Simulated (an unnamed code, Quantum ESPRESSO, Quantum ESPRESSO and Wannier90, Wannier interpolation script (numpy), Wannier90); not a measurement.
# Spin Hall response of NbRe

Wanted: a Wannier model of NbRe with spin–orbit coupling and its spin Hall conductivity.

Program: Quantum ESPRESSO and Wannier90. Level of theory: PBE, plane waves, spinors with spin–orbit coupling; Wannier interpolation. Results are calculated unless marked as measured.

### 1. Starting point

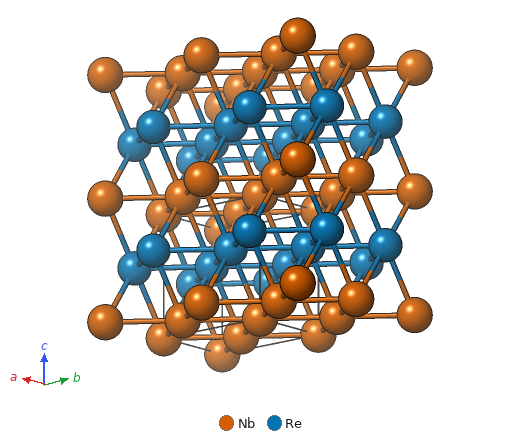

The cell as given, from a free direction (niobium orange, rhenium blue). 2×2×2 cells are drawn. This picture shows the conventional cell, with its axes. Some periodic images of atoms are drawn too.

The cell is taken from the Materials Project. The cell comes from a database of computed structures and need not be a phase that has been made.

### 2. The state with spin–orbit coupling

A spin Hall current needs spin–orbit coupling here, so the states are spinors from the start. The run fixes the density and the energy scale for the windows of the Wannier step.

File scf.in:

```
&control
  calculation = 'scf', prefix = 'w', outdir = './tmp', pseudo_dir = './pseudo'
/
&system
  ibrav = 0, nat = 2, ntyp = 2
  ecutwfc = 70
  occupations = 'smearing', smearing = 'fd', degauss = 0.003675
  nbnd = 55
  noncolin = .true., lspinorb = .true.
/
&electrons
  conv_thr = 1e-09, mixing_beta = 0.4, mixing_mode = 'plain', electron_maxstep = 100
/
CELL_PARAMETERS angstrom
 1.59335444 -2.26168196 0.00000000
 1.59335444 2.26168196 0.00000000
 0.00000000 0.00000000 4.53029300
ATOMIC_SPECIES
 Nb 1.0 Nb.upf
 Re 1.0 Re.upf
ATOMIC_POSITIONS crystal
 Nb 0.00000000 0.00000000 0.00000000
 Re 0.50000000 0.50000000 0.50000000
K_POINTS automatic
 8 8 5 0 0 0
```

Run with:

```sh
$ OMP_NUM_THREADS=1 mpirun -n 2 pw.x -nk 2 -in scf.in > scf.out
```

What it wrote:

```text
[excerpt: banner, timings and solver notes left out]
Program PWSCF v.7.5 starts
     bravais-lattice index     =            0
     lattice parameter (alat)  =       5.2281  a.u.
     unit-cell volume          =     220.3418 (a.u.)^3
     number of atoms/cell      =            2
     number of atomic types    =            2
     number of electrons       =        28.00
     number of Kohn-Sham states=           55
     kinetic-energy cutoff     =      70.0000  Ry
     charge density cutoff     =     280.0000  Ry
     scf convergence threshold =      1.0E-09
     mixing beta               =       0.4000
     number of iterations used =            8  plain     mixing
     Exchange-correlation= PBE
                           (   1   4   3   4   0   0   0)
     Non magnetic calculation with spin-orbit
     celldm(1)=   5.228085  celldm(2)=   0.000000  celldm(3)=   0.000000
     celldm(4)=   0.000000  celldm(5)=   0.000000  celldm(6)=   0.000000
     crystal axes: (cart. coord. in units of alat)
               a(1) = (   0.575929  -0.817500   0.000000 )
               a(2) = (   0.575929   0.817500   0.000000 )
               a(3) = (   0.000000   0.000000   1.637505 )
     reciprocal axes: (cart. coord. in units 2 pi/alat)
               b(1) = (  0.868163 -0.611621  0.000000 )
               b(2) = (  0.868163  0.611621 -0.000000 )
               b(3) = ( -0.000000  0.000000  0.610685 )
     PseudoPot. # 1 for Nb read from file:
     ./pseudo/Nb.upf
     Pseudo is Norm-conserving + core correction, Zval = 13.0
     Generated using ONCVPSP code by D. R. Hamann
     PseudoPot. # 2 for Re read from file:
     ./pseudo/Re.upf
     Pseudo is Norm-conserving + core correction, Zval = 15.0
     Generated using ONCVPSP code by D. R. Hamann
     atomic species   valence    mass     pseudopotential
     Nb               13.00     1.00000     Nb( 1.00)
     Re               15.00     1.00000     Re( 1.00)
      8 Sym. Ops., with inversion, found
   Cartesian axes
     site n.     atom                  positions (alat units)
         1        Nb     tau(   1) = (   0.0000000   0.0000000   0.0000000  )
         2        Re     tau(   2) = (   0.5759286   0.0000000   0.8187523  )
     number of k points=    63  Fermi-Dirac smearing, width (Ry)=  0.0037
                       cart. coord. in units 2pi/alat
        k(    1) = (   0.0000000   0.0000000   0.0000000), wk =   0.0031250
        k(    2) = (   0.0000000   0.0000000   0.1221371), wk =   0.0062500
[... cut ...]
   -17.7630 -17.7630 -11.2058 -11.2058  -9.3112  -9.3112  -8.7982  -8.7982
    15.4245  15.4245  15.8349  15.8349  16.0968  16.0968  17.9420  17.9420
    22.2095  22.2095  23.1041  23.1041  24.0300  24.0300  24.9891  24.9891
    25.8152  25.8152  26.1156  26.1156  27.4915  27.4915  28.6609  28.6609
    30.2019  30.2019  30.3175  30.3175  31.7994  31.7994  32.9625  32.9625
    38.0650  38.0650  39.0922  39.0922  42.7461  42.8101  42.8108
          k =-0.8682 0.0000 0.1221 (  2182 PWs)   bands (ev):
   -58.7512 -58.7512 -33.2006 -33.2006 -28.7861 -28.7861 -18.1143 -18.1143
   -17.7584 -17.7584 -11.2130 -11.2130  -9.3151  -9.3151  -8.8125  -8.8125
    15.6984  15.6984  16.1634  16.1634  16.4502  16.4502  18.3677  18.3677
    20.6655  20.6655  22.3051  22.3051  24.2112  24.2112  24.5798  24.5798
    25.1143  25.1143  25.6363  25.6363  27.4605  27.4605  29.3650  29.3650
    30.0100  30.0100  31.4430  31.4430  32.4359  32.4359  34.2496  34.2496
    37.4859  37.4859  40.1545  40.1545  41.8398  41.8398  42.3465
          k =-0.8682 0.0000 0.2443 (  2184 PWs)   bands (ev):
   -58.7511 -58.7511 -33.2019 -33.2019 -28.7846 -28.7846 -18.1116 -18.1116
   -17.7508 -17.7508 -11.2241 -11.2241  -9.3208  -9.3208  -8.8347  -8.8347
    16.2007  16.2007  17.0883  17.0883  17.2821  17.2821  18.7818  18.7818
    19.5021  19.5021  20.9921  20.9921  21.9803  21.9803  22.8396  22.8396
    25.0674  25.0674  27.3636  27.3636  27.4357  27.4357  29.4177  29.4177
    29.8259  29.8259  32.7608  32.7608  33.7051  33.7051  36.1161  36.1161
    37.1109  37.1109  39.8386  39.8386  40.7700  40.7700  41.4856
     the Fermi energy is    21.2789 ev
!    total energy              =    -298.51221574 Ry
     estimated scf accuracy    <          8.2E-10 Ry
     smearing contrib. (-TS)   =      -0.00054215 Ry
     internal energy E=F+TS    =    -298.51167358 Ry
     The total energy is F=E-TS. E is the sum of the following terms:
     one-electron contribution =     -36.00049949 Ry
     hartree contribution      =      35.02142841 Ry
     xc contribution           =     -60.85396577 Ry
     ewald contribution        =    -236.67863673 Ry
     convergence has been achieved in   9 iterations
     XML data file, charge density, pseudopotentials, collected wavefunctions
     Called by init_run:
     Called by electrons:
     Called by c_bands:
     Called by *egterg:
     Called by h_psi:
                                        0.00s GPU  (    1299 calls)
     General routines
     Parallel routines
=------------------------------------------------------------------------------=
   JOB DONE.
=------------------------------------------------------------------------------=
=------------------------------------------------------------------------------=
   JOB DONE.
=------------------------------------------------------------------------------=
```

It took 1.7 min on 2 MPI ranks of Arm Neoverse V2, shared host.

This step gave:

```
Fermi energy : 21.28 eV
```

The run, held to time reversal, converged; its Fermi energy lies at 21.28 eV on this program's zero.

### 3. Reference path

A path that lies mostly off the mesh serves as the test of the interpolation.

File bands.in:

```
&control
  calculation = 'bands', prefix = 'w', outdir = './tmp', pseudo_dir = './pseudo', verbosity = 'low'
/
&system
  ibrav = 0, nat = 2, ntyp = 2
  ecutwfc = 70
  occupations = 'smearing', smearing = 'fd', degauss = 0.003675
  nbnd = 55
  noncolin = .true., lspinorb = .true.
/
&electrons
  conv_thr = 1e-09, mixing_beta = 0.4, mixing_mode = 'plain', electron_maxstep = 100, diago_full_acc = .true.
/
CELL_PARAMETERS angstrom
 1.59335444 -2.26168196 0.00000000
 1.59335444 2.26168196 0.00000000
 0.00000000 0.00000000 4.53029300
ATOMIC_SPECIES
 Nb 1.0 Nb.upf
 Re 1.0 Re.upf
ATOMIC_POSITIONS crystal
 Nb 0.00000000 0.00000000 0.00000000
 Re 0.50000000 0.50000000 0.50000000
K_POINTS crystal_b
6
 0.00000000 0.00000000 0.00000000 10
 -0.50000000 0.50000000 0.00000000 10
 -0.37407998 0.62592002 0.00000000 10
 0.37407998 0.37407998 0.00000000 10
 0.00000000 0.00000000 0.00000000 10
 0.00000000 0.00000000 0.50000000 10
```

Run with:

```sh
$ OMP_NUM_THREADS=1 mpirun -n 2 pw.x -nk 2 -in bands.in > bands.out
```

What it wrote:

```text
[excerpt: banner, timings and solver notes left out]
[banner, memory and clock lines left out]
     bravais-lattice index     =            0
     lattice parameter (alat)  =       5.2281  a.u.
     unit-cell volume          =     220.3418 (a.u.)^3
     number of atoms/cell      =            2
     number of atomic types    =            2
     number of electrons       =        28.00
     number of Kohn-Sham states=           55
     kinetic-energy cutoff     =      70.0000  Ry
     charge density cutoff     =     280.0000  Ry
     Exchange-correlation= PBE
[...]
-58.8231 -58.8231 -33.5089 -33.5089 -28.5946 -28.5946 -17.6822 -17.6822
   -17.4124 -17.4124 -10.6996 -10.6996  -8.7179  -8.7179  -8.1511  -8.1511
    14.1207  14.1207  16.3863  16.3863  18.0728  18.0728  19.0997  19.0997
    19.7811  19.7811  20.1634  20.1634  21.6053  21.6053  21.8260  21.8260
    22.6583  22.6583  23.5868  23.5868  23.6783  23.6783  24.4871  24.4871
    35.5963  35.5963  35.8731  35.8731  36.8389  36.8389  37.7106  37.7106
    39.7021  39.7021  40.2364  40.2364  42.3047  42.3047  42.9729
     XML data file, pseudopotentials, collected wavefunctions
                                        0.00s GPU  (    1158 calls)
                                        0.00s GPU  (    1158 calls)
```

Wall time 67 s (2 MPI ranks); 2.2 min of CPU time.

### 4. States on the Wannier mesh

This interface needs every point of a uniform mesh, without symmetry, and many empty states for the outer window.

File nscf.in:

```
&control
  calculation = 'nscf', prefix = 'w', outdir = './tmp', pseudo_dir = './pseudo', verbosity = 'low'
/
&system
  ibrav = 0, nat = 2, ntyp = 2
  ecutwfc = 70
  occupations = 'smearing', smearing = 'fd', degauss = 0.003675
  nbnd = 90
  noncolin = .true., lspinorb = .true.
  nosym = .true., noinv = .true.
/
&electrons
  conv_thr = 1e-09, mixing_beta = 0.4, mixing_mode = 'plain', electron_maxstep = 100, diago_full_acc = .true.
/
CELL_PARAMETERS angstrom
 1.59335444 -2.26168196 0.00000000
 1.59335444 2.26168196 0.00000000
 0.00000000 0.00000000 4.53029300
ATOMIC_SPECIES
 Nb 1.0 Nb.upf
 Re 1.0 Re.upf
ATOMIC_POSITIONS crystal
 Nb 0.00000000 0.00000000 0.00000000
 Re 0.50000000 0.50000000 0.50000000
K_POINTS crystal
75
 0.0000000000 0.0000000000 0.0000000000 0.01333333
 0.0000000000 0.0000000000 0.3333333333 0.01333333
 0.0000000000 0.0000000000 0.6666666667 0.01333333
 ... (the rest of the uniform mesh)
```

Run with:

```sh
$ OMP_NUM_THREADS=1 mpirun -n 2 pw.x -nk 2 -in nscf.in > nscf.out
```

What it wrote:

```text
[excerpt: banner, timings and solver notes left out]
[banner, memory and clock lines left out]
     bravais-lattice index     =            0
     lattice parameter (alat)  =       5.2281  a.u.
     unit-cell volume          =     220.3418 (a.u.)^3
     number of atoms/cell      =            2
     number of atomic types    =            2
     number of electrons       =        28.00
     number of Kohn-Sham states=           90
     kinetic-energy cutoff     =      70.0000  Ry
     charge density cutoff     =     280.0000  Ry
[...]
44.2809  44.2809  45.9248  45.9248  47.9002  47.9002  48.8576  48.8576
    49.2076  49.2076  49.9376  49.9376  51.0502  51.0502  52.7274  52.7274
    54.1613  54.1613  54.9945  54.9945  55.4214  55.4214  55.8399  55.8399
    59.7634  59.7634  60.1714  60.1714  61.6438  61.6438  62.1872  62.1872
    63.6173  63.6173
     the Fermi energy is    21.4661 ev
     (compare with:    21.2789 eV, computed in scf)
     XML data file, pseudopotentials, collected wavefunctions
                                        0.00s GPU  (    1519 calls)
                                        0.00s GPU  (    1519 calls)
```

The job ended after 3.3 min (2 MPI ranks).

### 5. The interface to Wannier90

Overlaps between neighbouring points give spreads and the position operator; the spin matrices serve the spin current.

File pw2wan.in:

```
&inputpp
  outdir = './tmp', prefix = 'w', seedname = 'w'
  write_mmn = .true., write_amn = .true., write_spn = .true., spn_formatted = .true.
/
```

Run with:

```sh
$ OMP_NUM_THREADS=1 mpirun -n 2 pw2wannier90.x -in pw2wan.in > pw2wannier90.out
```

What it wrote:

```text
[excerpt: banner, timings and solver notes left out]
[banner, memory and clock lines left out]
     Reading nscf_save data
     ./tmp/w.save/
     IMPORTANT: XC functional enforced from input :
     Exchange-correlation= PBE
                           (   1   4   3   4   0   0   0)
     Any further DFT definition will be discarded
     Please, verify this is what you really want
     Reading collected, re-writing distributed wavefunctions
      Spin CASE ( non-collinear )
  Wannier mode is: standalone
  -----------------
  *** Reading nnkp
  -----------------
[...]
0.000000    0.000000    0.000000  1  1  1    1.000000
[... cut ...]
  *** Compute  A projections
  Number of local k points =       75
  AMN calculated
  ---------------
  *** Compute  M
  ---------------
  Number of local k points =       75
  MMN calculated
  ------------------
  *** Compute  Spin
  ------------------
  Number of local k points =       75
  SPIN calculated
  *** Orbital terms are not computed
  *** SHC terms are not computed
  ----------------
  *** Write bands
  ----------------
  *** Plot info is not printed
  *** Parity info is not printed
  ------------
  *** Stop pp
  ------------
     Internal routines:
     Internal routines:
```

The job ended after 41 s (2 MPI ranks; 82 s of CPU time).

### 6. Wannier90

The subspace is chosen for smoothness across the zone with the frozen states kept; with no localisation steps the functions are the projections of the trial orbitals on that subspace.

File w.win:

```
num_wann = 36
num_bands = 74
exclude_bands = 1-16
dis_win_max = 61.81
dis_froz_max = 24.28
dis_num_iter = 100
dis_conv_tol = 1e-7
dis_mix_ratio = 0.8
num_iter = 0
conv_tol = 1e-6
conv_window = 4
num_print_cycles = 50
guiding_centres = true
spinors = true
spn_formatted = true
write_u_matrices = true
begin projections
f=0.000000,0.000000,0.000000:s;p;d
f=0.500000,0.500000,0.500000:s;p;d
end projections
begin unit_cell_cart
ang
 1.59335444 -2.26168196 0.00000000
 1.59335444 2.26168196 0.00000000
 0.00000000 0.00000000 4.53029300
end unit_cell_cart
begin atoms_frac
Nb 0.00000000 0.00000000 0.00000000
Re 0.50000000 0.50000000 0.50000000
end atoms_frac
mp_grid = 5 5 3
begin kpoints
 0.0000000000 0.0000000000 0.0000000000
 0.0000000000 0.0000000000 0.3333333333
 0.0000000000 0.0000000000 0.6666666667
 ... (the rest of the uniform mesh)
end kpoints
```

Run with:

```sh
$ OMP_NUM_THREADS=1 mpirun -n 2 wannier90.x w > wannier90.out
```

What it wrote:

```text
[excerpt: banners, tables of k-points and intermediate centres left out]
                                    SYSTEM
                                    ------
                              Lattice Vectors (Ang)
                    a_1     1.593354  -2.261682   0.000000
                    a_2     1.593354   2.261682   0.000000
                    a_3     0.000000   0.000000   4.530293
                   Unit Cell Volume:      32.65128  (Ang^3)
                        Reciprocal-Space Vectors (Ang^-1)
                    b_1     1.971685  -1.389051   0.000000
                    b_2     1.971685   1.389051  -0.000000
                    b_3    -0.000000   0.000000   1.386927
 *----------------------------------------------------------------------------*
 |   Site       Fractional Coordinate          Cartesian Coordinate (Ang)     |
 +----------------------------------------------------------------------------+
 | nb   1   0.00000   0.00000   0.00000   |    0.00000   0.00000   0.00000    |
 | re   1   0.50000   0.50000   0.50000   |    1.59335   0.00000   2.26515    |
 *----------------------------------------------------------------------------*
                                ------------
                                K-POINT GRID
[... cut ...]
  WF centre and spread   18  (  0.000000, -0.000000,  0.000000 )     0.96845529
  WF centre and spread   19  (  1.593354,  0.000000,  2.265147 )     1.99882287
  WF centre and spread   20  (  1.593354,  0.000000,  2.265147 )     1.99882287
  WF centre and spread   21  (  1.593354,  0.000000,  2.265147 )     2.15821251
  WF centre and spread   22  (  1.593354, -0.000000,  2.265146 )     2.15821251
  WF centre and spread   23  (  1.593354,  0.000000,  2.265146 )     2.14975829
  WF centre and spread   24  (  1.593354, -0.000000,  2.265147 )     2.14975829
  WF centre and spread   25  (  1.593354,  0.000000,  2.265147 )     2.11196928
  WF centre and spread   26  (  1.593354, -0.000000,  2.265147 )     2.11196928
  WF centre and spread   27  (  1.593354,  0.000000,  2.265147 )     1.00283600
  WF centre and spread   28  (  1.593354, -0.000000,  2.265147 )     1.00283600
  WF centre and spread   29  (  1.593354, -0.000000,  2.265147 )     1.01074582
  WF centre and spread   30  (  1.593354, -0.000000,  2.265147 )     1.01074582
  WF centre and spread   31  (  1.593354,  0.000000,  2.265147 )     1.05365520
  WF centre and spread   32  (  1.593354,  0.000000,  2.265147 )     1.05365520
  WF centre and spread   33  (  1.593354, -0.000000,  2.265147 )     1.03677636
  WF centre and spread   34  (  1.593354,  0.000000,  2.265147 )     1.03677636
  WF centre and spread   35  (  1.593354,  0.000000,  2.265147 )     0.95855471
  WF centre and spread   36  (  1.593354, -0.000000,  2.265147 )     0.95855471
  Sum of centres and spreads ( 28.680380,  0.000000, 40.772637 )    56.16922192
         Spreads (Ang^2)       Omega I      =    33.131515086
        ================       Omega D      =     0.002025784
                               Omega OD     =    23.035681069
    Final Spread (Ang^2)       Omega Total  =    56.169221939
 Writing checkpoint file w.chk... done
 *---------------------------------------------------------------------------*
 |                               PLOTTING                                    |
 *---------------------------------------------------------------------------*
 *===========================================================================*
 *===========================================================================*
 All done: wannier90 exiting
```

Hardware: 2 MPI ranks.

Wannier90's subspace iteration was stopped at its cap, which is common practice; the check of the interpolation is the first test of the model.

Numbers from this step:

| Property | Result |
| --- | --- |
| gauge-invariant spread | 33.13 Å² |
| diagonal spread | 0.002026 Å² |
| off-diagonal spread | 23.04 Å² |
| total spread | 56.17 Å² |

(Part 1 of 2 ends here.)

[Logs and program files are shortened in this print: banners, set-up blocks, solver, clock and traceback lines can be left out without a mark of their own.]

[Logs are printed without paths, hosts, clocks, repeated set-up lines and the standing remarks that a program may print on its own settings, such as how far it seeks lower states.]

[Hosts, paths, dates, database ids (printed as entryN), source tags and the programs' standing remarks are cut or masked in the printed files.]

[Where a cell is said to come from a database of computed structures, the database is the Materials Project.]

[Lattice constants of own cells that a recipe calls measured were typed without a cited source.]
